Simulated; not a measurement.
# Electronic density of states of Bi₂Se₃ monolayer compressed by 1 %

Bi₂Se₃ monolayer compressed by 1 %, a = 4.102 Å in the plane. Calculated with the PBEsol functional (a plane-wave cutoff of 420 eV and 6 × 6 × 1 k-points). The curves are smoothed (Gaussian, σ = 0.22 eV). Zero is the top of the valence band.

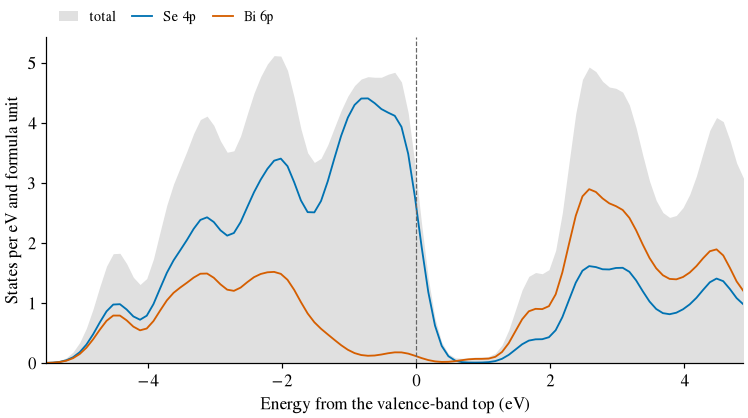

The uppermost 1 eV of the filled states is mainly Se 4p (88 %). Above the gap of 0.9 eV, the first 1.5 eV of empty states are mostly Bi 6p (61 %) with Se 4p (28 %). The tallest filled peak in the plot stands near −2.1 eV and is mainly Se 4p (66 %) with Bi 6p (30 %).

PBEsol as a rule gives too small a gap. Spin–orbit coupling is left out. It splits the 6p states of Bi by over 1 eV, which narrows such gaps, often by several tenths of an eV.

Cost of the run (SCF, states at listed k-points and DOS, PBEsol, Bi2Se3, 5 atoms, k-mesh 6×6×1, cutoff 420 eV): 14 s of wall time on 4 threads of Intel Xeon at 2.70GHz, shared host.
